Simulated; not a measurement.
## Field-gradient calculation, with input and output: La2Mg3Ag9 (part 1 of 2)

System: La2Mg3Ag9 (C222, 14 atoms in the cell).
Method: DFT, r2SCAN, plane-wave PAW, default files, scalar-relativistic, no spin polarisation.

The structure derives from a Materials Project entry. It belongs to a series of runs on one base structure; here: functional r2SCAN. Figures and captions count atoms from 1; the log counts them from 0 in places.

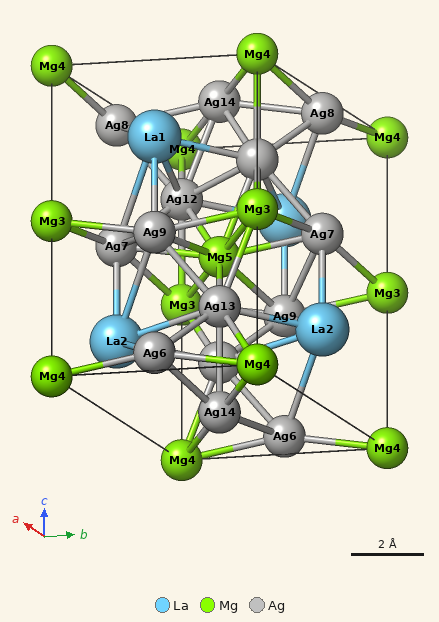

Fig. 1: The structure as given in the input (ball-and-stick view of the cell of the calculation, seen at an oblique angle; atoms are numbered from 1 in the order of the input).

## Input file
```yaml
crystal:
  lattice:
    - [2.78489551, -5.07852242, 0.0]
    - [2.78489551, 5.07852242, 0.0]
    - [0.0, 0.0, 10.17951099]
  atoms:
    - { symbol: La, position: [0.0, 0.5, 0.752677] }
    - { symbol: La, position: [0.5, 0.0, 0.247323] }
    - { symbol: Mg, position: [0.0, 0.0, 0.5] }
    - { symbol: Mg, position: [0.0, 0.0, 0.0] }
    - { symbol: Mg, position: [0.5, 0.5, 0.5] }
    - { symbol: Ag, position: [0.0, 0.5, 0.05709008] }
    - { symbol: Ag, position: [0.5, 0.0, 0.55460715] }
    - { symbol: Ag, position: [0.5, 0.0, 0.94290992] }
    - { symbol: Ag, position: [0.0, 0.5, 0.44539285] }
    - { symbol: Ag, position: [0.19382328, 0.30589559, 0.25064618] }
    - { symbol: Ag, position: [0.69410441, 0.80617672, 0.74935382] }
    - { symbol: Ag, position: [0.30589559, 0.19382328, 0.74935382] }
    - { symbol: Ag, position: [0.80617672, 0.69410441, 0.25064618] }
    - { symbol: Ag, position: [0.5, 0.5, 0.0] }
kpoints:
  mp_grid: { grid: [7, 7, 4] }
scf:
  occupations: { method: fermi_dirac, width: 0.05 }
hamiltonian:
  xc: r2scan
  pseudopotentials: { kind: paw }
output:
  forces: true
  stress: true
  populations: true
  efg:
    quadrupole_moments_barn: { La: 0.206, Mg: 0.1994 }
    contact_densities: true
  write_density: true
  write_potential: true
  elf: true
  volumetric_format: npy
```

Hardware: 1 thread of Arm Neoverse N1, 54 GiB of memory available, shared host.

Launched with:
```bash
dft run input.yaml --threads 1 --pin off --max-ram 3072MiB --backend cpu --events-out ev --progress --plain --runs-dir out
```

## Output
```
La: projections on atomic orbitals take those of the free atom [Kr 4d10] 4f0 5s2 5p6 5d1 6s2, of charge +0.00 (hamiltonian.pseudopotentials.projection_atoms); the dataset's partial waves leave at most 1.9e-5 of an orbital's norm unspanned inside its sphere
Ag, La: output.efg is read without spin–orbit coupling, which moves field gradients at and beside such atoms by some per cent and up to a factor of two; PAW files take it under magnetization.noncollinear and magnetization.spin_orbit
Engine: dft, aarch64-unknown-linux-gnu
Pseudopotentials: kind: paw
Pseudopotential: La, paw, valence charge 11, recommended cutoff 500 eV (meta_gga), La.paw
Pseudopotential: Mg, paw, valence charge 10, recommended cutoff 500 eV (meta_gga), Mg.paw
Pseudopotential: Ag, paw, valence charge 19, recommended cutoff 500 eV (meta_gga), Ag.paw
Functional definition: r2SCAN
  parameter k0 = 0.174
  parameter k1 = 0.065
  parameter a1 = 4.9479
  exchange = r2scan_x(k0 = k0, k1 = k1, a1 = a1)
  correlation = r2scan_c
Crystal: 14 atoms, lattice volume = 287.941 Å³
Basis set: ecut = 500 eV, 7333 PW (Γ), exchange–correlation on 180×180×300 points (64 copies of the dense FFT grid, shifted against one another)
Bands: 134, of which v1, the nominal top of the filled ones, is band 112 counted from 1 (111 counted from 0)
Symmetry: 4 space group operations
Space group: C222 (ITA 21), of the structure as read, at distance tolerance 6.6e-5 Å
k-points: 48 of 196 (time reversal used)
Non-local potential: La, projectors of the file, l = 0: 3, l = 1: 2, l = 2: 2, l = 3: 3
Non-local potential: Mg, projectors of the file, l = 0: 3, l = 1: 2, l = 2: 1
Non-local potential: Ag, projectors of the file, l = 0: 3, l = 1: 2, l = 2: 2, l = 3: 1
PAW form: soft (Blöchl's): semilocal exchange-correlation on the pseudo side does not see the compensation charge
PAW frozen core: La, regenerated for the run's functional (the file was generated under x = pbe(κ = 0.804, μ = 0.2195149727645171), c = pbe(β = 0.06672455060314922))
PAW frozen core: Mg, regenerated for the run's functional (the file was generated under x = pbe(κ = 0.804, μ = 0.2195149727645171), c = pbe(β = 0.06672455060314922))
PAW frozen core: Ag, regenerated for the run's functional (the file was generated under x = pbe(κ = 0.804, μ = 0.2195149727645171), c = pbe(β = 0.06672455060314922))
PAW one-centre angular grid: La, 974 points (default); XC on 160 Gauss nodes
PAW one-centre angular grid: Mg, 302 points (default); XC on 224 Gauss nodes
PAW one-centre angular grid: Ag, 590 points (default); XC on 160 Gauss nodes
Initial density: superposition of atomic densities (neutral atoms: chi_scale 0, normalization atom), corrected by the library's trained network
Initial wavefunctions: pseudopotential atomic-orbital guess
Functional: x = r2scan, c = r2scan; τ floored in thin density (d = 2e-4 eV/Å³)
SCF iter   1: F=—  HF=-86747.666304 eV  |F-HF|=—  |Δ(HF+E_count)|=         —  Δρ=1.01e-2  dr2=4.49e-1  dr2_τ=1.78e-2  ethr=1.77e-3  ⟨swp⟩=4.8  Hψ=18483  notcnv=0  defer=62
preconditioner: auto → Kerker (q_TF=auto, 2.615 Å⁻¹)  [metal: Δε(μ)=0.005 eV  Ē_g=8.130 eV  σ=0.050 eV  W_gap=0.03  n_scr=90 (ndim 8)  ℏωp=24.3 eV  f_vac=0.000  D(μ)=7.35/eV (n_scr^D=36)]
SCF iter   2: F=—  HF=-86747.749197 eV  |F-HF|=—  |Δ(HF+E_count)|=   8.29e-2  Δρ=5.02e-3  dr2=1.33e-1  dr2_τ=4.56e-3  ethr=2.02e-4  ⟨swp⟩=2.5  Hψ=10945  notcnv=0  defer=638
SCF iter   3: F=—  HF=-86747.723914 eV  |F-HF|=—  |Δ(HF+E_count)|=   2.53e-2  Δρ=1.40e-3  dr2=1.59e-2  dr2_τ=5.84e-4  ethr=5.96e-5  ⟨swp⟩=5.1  Hψ=10409  notcnv=0  defer=645
SCF iter   4: F=—  HF=-86747.722964 eV  |F-HF|=—  |Δ(HF+E_count)|=   9.50e-4  Δρ=6.15e-4  dr2=1.72e-3  dr2_τ=4.79e-5  ethr=7.12e-6  ⟨swp⟩=3.3  Hψ=9773  notcnv=0  defer=596
SCF iter   5: F=—  HF=-86747.723034 eV  |F-HF|=—  |Δ(HF+E_count)|=   7.05e-5  Δρ=1.93e-4  dr2=2.99e-4  dr2_τ=5.98e-6  ethr=7.72e-7  ⟨swp⟩=2.1  Hψ=9697  notcnv=0  defer=573
SCF iter   6: F=—  HF=-86747.723076 eV  |F-HF|=—  |Δ(HF+E_count)|=   4.18e-5  Δρ=6.10e-5  dr2=2.38e-5  dr2_τ=4.44e-7  ethr=1.34e-7  ⟨swp⟩=2.0  Hψ=8965  notcnv=0  defer=562
SCF iter   7: F=—  HF=-86747.722804 eV  |F-HF|=—  |Δ(HF+E_count)|=   2.72e-4  Δρ=2.42e-5  dr2=4.04e-6  dr2_τ=6.10e-8  ethr=1.07e-8  ⟨swp⟩=2.0  Hψ=10105  notcnv=0  defer=562
SCF iter   8: F=—  HF=-86747.722805 eV  |F-HF|=—  |Δ(HF+E_count)|=   1.17e-6  Δρ=1.34e-5  dr2=7.87e-7  dr2_τ=3.59e-8  ethr=1.81e-9  ⟨swp⟩=2.0  Hψ=10918  notcnv=0  defer=562
SCF iter   9: F=-86747.722805 eV  HF=-86747.722805 eV  |F-HF|=9.05e-9  |Δ(HF+E_count)|=   4.02e-8  Δρ=4.98e-6  dr2=7.83e-8  dr2_τ=4.42e-9  ethr=4.48e-11  ⟨swp⟩=12.3  Hψ=49308  notcnv=0
SCF 1 converged in 9 iterations: F = -86747.722805 eV  dr2 = 7.83e-8
  greatest PAW one-centre occupation: 1.000 electrons in one spin orbital (limit 2), on the Ag atom at site 13 (counted from 0), in its partial waves of l = 1
SCF converged after 9 iterations
Free energy (F): -86747.722805 eV
Harris-Foulkes:  -86747.722805 eV  (|F-HF|=9.05e-9)
Internal energy: -86747.663931 eV  (E = F + TS)
E sigma→0 (E₀):  -86747.693368 eV
Entropy (-TS):   -0.058875 eV (-4.205 meV/atom)
Fermi energy:    13.604795 eV
--- Per-component energies (eV) ---
  E_band       = -3910.187692
  E_kinetic    = 5357.981744
  E_local      = -30042.989900  (includes V_loc(G=0)·N_el)
  E_nonlocal   = 1192.134860
  E_hartree    = 13141.820726
  E_xc         = -1954.406502
  E_vxc        = -2815.482237  (∫ρ·V_xc dr)
  E_paw        = -47053.830842  (= ΣΔE_a)
  E_vpaw       = -4084.490365  (= ΣTr[D̂ρ^β])
  E_aug_tail   = 0.000516  (compensation charges beyond the density's cutoff)
  E_vtau       = 199.022302  (kinetic-family band-sum trace: ∫τ·v_τ [+ j·A + Jᵃ·Aᵃ] dr)
  E_ewald      = -27383.849135
  E_core_change = -4.525396  (= ΣΔE_core)
  E_smearing   = -0.058875  (= −TS)
  E_closure    = -0.000000  (closes the sum)
  Σ components = -86747.722805   (vs F -86747.722805, Δ=0.00e0)
--- Forces (eV/Å), atoms counted from 1 ---
  atom   1  La     0.00000000     0.00000000    -0.00101429
  atom   2  La     0.00000000     0.00000000     0.00101429
  atom   3  Mg     0.00000000     0.00000000     0.00000000
  atom   4  Mg     0.00000000     0.00000000     0.00000000
  atom   5  Mg     0.00000000     0.00000000     0.00000000
  atom   6  Ag     0.00000000     0.00000000     0.03318021
  atom   7  Ag     0.00000000     0.00000000     0.01365549
  atom   8  Ag     0.00000000     0.00000000    -0.03318021
  atom   9  Ag     0.00000000     0.00000000    -0.01365549
  atom  10  Ag    -0.00417686     0.02619341     0.00827339
  atom  11  Ag     0.00417686     0.02619341    -0.00827339
  atom  12  Ag    -0.00417686    -0.02619341    -0.00827339
  atom  13  Ag     0.00417686    -0.02619341     0.00827339
  atom  14  Ag     0.00000000     0.00000000     0.00000000
  max |Σ_I F_I| component: 3.47e-18 eV/Å
--- Stress (GPa, compression-positive) ---
       -0.150293       0.000000       0.000000
        0.000000       0.099173       0.000000
        0.000000       0.000000       0.072189
  P = ⅓ Tr σ = 0.0070 GPa (0.070 kbar)
--- PAW observables at the nuclei: V_zz in 10²¹ V/m², potentials from the cell's mean, atoms counted from 1 ---
  atom   1  La V_zz =    -2.071590   η = 0.1308   by run symmetry: allowed   C_q = -10.3187 MHz
            electrostatic potential = -9875.718346 V   contact ρ = 2245808.251341 e/Å³
  atom   2  La V_zz =    -2.071590   η = 0.1308   by run symmetry: allowed   C_q = -10.3187 MHz
            electrostatic potential = -9875.718346 V   contact ρ = 2245808.251341 e/Å³
  atom   3  Mg V_zz =    +0.126882   η = 0.3886   by run symmetry: allowed   C_q = +0.6118 MHz
            electrostatic potential = -1109.440296 V   contact ρ = 7785.177770 e/Å³
  atom   4  Mg V_zz =    -0.115127   η = 0.4598   by run symmetry: allowed   C_q = -0.5551 MHz
            electrostatic potential = -1109.410323 V   contact ρ = 7785.011908 e/Å³
  atom   5  Mg V_zz =    +0.219462   η = 0.5418   by run symmetry: allowed   C_q = +1.0581 MHz
            electrostatic potential = -1109.489370 V   contact ρ = 7785.218534 e/Å³
  atom   6  Ag V_zz =    +6.385949   η = 0.5593   by run symmetry: allowed
            electrostatic potential = -7478.955174 V   contact ρ = 947815.683673 e/Å³
  atom   7  Ag V_zz =    +4.831669   η = 0.1015   by run symmetry: allowed
            electrostatic potential = -7478.863847 V   contact ρ = 947818.571012 e/Å³
  atom   8  Ag V_zz =    +6.385949   η = 0.5593   by run symmetry: allowed
            electrostatic potential = -7478.955174 V   contact ρ = 947815.683673 e/Å³
  atom   9  Ag V_zz =    +4.831669   η = 0.1015   by run symmetry: allowed
            electrostatic potential = -7478.863847 V   contact ρ = 947818.571012 e/Å³
  atom  10  Ag V_zz =    +5.819479   η = 0.3765   by run symmetry: allowed
            electrostatic potential = -7478.907088 V   contact ρ = 947817.256030 e/Å³
  atom  11  Ag V_zz =    +5.819479   η = 0.3765   by run symmetry: allowed
            electrostatic potential = -7478.907088 V   contact ρ = 947817.256030 e/Å³
  atom  12  Ag V_zz =    +5.819479   η = 0.3765   by run symmetry: allowed
            electrostatic potential = -7478.907088 V   contact ρ = 947817.256030 e/Å³
  atom  13  Ag V_zz =    +5.819479   η = 0.3765   by run symmetry: allowed
            electrostatic potential = -7478.907088 V   contact ρ = 947817.256030 e/Å³
  atom  14  Ag V_zz =    +3.696165   η = 0.1458   by run symmetry: allowed
            electrostatic potential = -7479.156768 V   contact ρ = 947794.030744 e/Å³
--- Band table (eV; the first three rows and the last of 48) ---
  k-point 0: bands = ["-81.4830", "-81.4795", "-81.4426", "-81.4425", "-81.4392", "-81.4392", "-81.3979", "-81.3947", "-81.1808", "-65.0801", "-65.0633", "-65.0401", "-44.1135", "-44.1111", "-44.1026", "-44.0990", "-44.0821", "-44.0808", "-44.0709", "-44.0698", "-44.0631", "-44.0346", "-44.0341", "-44.0239", "-44.0234", "-44.0224", "-44.0218", "-44.0140", "-44.0075", "-44.0066", "-43.9966", "-43.9806", "-43.9804", "-43.9717", "-43.9607", "-43.9348", "-43.8465", "-43.7461", "-43.7392", "-30.2326", "-30.1723", "-30.1674", "-30.1673", "-30.1615", "-30.1610", "-30.1482", "-30.1273", "-30.1255", "-20.6585", "-20.6574", "-4.0231", "-3.9973", "-3.9973", "-3.9951", "-3.9270", "-3.9226", "6.1785", "7.2080", "7.4269", "7.4648", "7.4867", "7.5287", "7.6482", "7.6741", "7.7818", "7.8435", "7.9316", "7.9410", "7.9757", "7.9831", "7.9887", "8.0543", "8.1005", "8.1553", "8.2164", "8.2260", "8.2743", "8.2918", "8.3775", "8.4129", "8.4666", "8.4678", "8.4679", "8.5523", "8.7680", "8.8445", "8.8465", "8.9232", "8.9239", "9.0119", "9.0133", "9.0690", "9.0698", "9.0706", "9.1444", "9.1516", "9.2078", "9.3255", "9.3310", "9.4096", "9.5440", "9.5591", "9.5597", "9.7908", "12.1914", "12.6825", "12.7893", "12.7992", "12.8801", "12.9085", "13.0637", "13.0790", "13.1076", "13.2779", "13.5180", "14.4011", "15.0793", "15.1542", "15.3589", "15.4073", "15.4864", "15.5056", "15.5219", "15.5408", "15.5469", "15.5680", "15.6039", "15.6862", "15.6883", "15.7314", "15.9050", "16.0830", "16.3575", "16.5018"]
  k-point 1: bands = ["-81.4830", "-81.4795", "-81.4426", "-81.4425", "-81.4392", "-81.4392", "-81.3979", "-81.3947", "-81.1808", "-65.0801", "-65.0633", "-65.0401", "-44.1135", "-44.1111", "-44.1026", "-44.0989", "-44.0819", "-44.0809", "-44.0708", "-44.0699", "-44.0631", "-44.0345", "-44.0341", "-44.0241", "-44.0233", "-44.0226", "-44.0216", "-44.0140", "-44.0074", "-44.0066", "-43.9966", "-43.9807", "-43.9804", "-43.9718", "-43.9607", "-43.9348", "-43.8465", "-43.7461", "-43.7392", "-30.2326", "-30.1723", "-30.1674", "-30.1673", "-30.1615", "-30.1610", "-30.1482", "-30.1273", "-30.1255", "-20.6584", "-20.6576", "-4.0191", "-3.9993", "-3.9974", "-3.9972", "-3.9264", "-3.9233", "6.2872", "7.0054", "7.3542", "7.4998", "7.5102", "7.5694", "7.6333", "7.6939", "7.7279", "7.8230", "7.8615", "7.9191", "7.9428", "7.9958", "8.0345", "8.1373", "8.1415", "8.1758", "8.1891", "8.2561", "8.2937", "8.3157", "8.3232", "8.4304", "8.4486", "8.4728", "8.5071", "8.5576", "8.7895", "8.8018", "8.8543", "8.9014", "8.9381", "8.9449", "8.9741", "9.0750", "9.1128", "9.1168", "9.1202", "9.1647", "9.1746", "9.2332", "9.4000", "9.4239", "9.5706", "9.6206", "9.7139", "9.8653", "11.5203", "12.6432", "12.6970", "12.7211", "12.8760", "13.0084", "13.0827", "13.1902", "13.4112", "13.5931", "13.7727", "14.1265", "14.8066", "15.2945", "15.2993", "15.4060", "15.4839", "15.5044", "15.5247", "15.5372", "15.5517", "15.5669", "15.6076", "15.6359", "15.6558", "15.6743", "15.7032", "16.2596", "16.4789", "16.7271"]
```

The run behind this (14 atoms in its input) took 19 min on one thread of Arm Neoverse N1. The machine was shared with other jobs. The program was a development build.
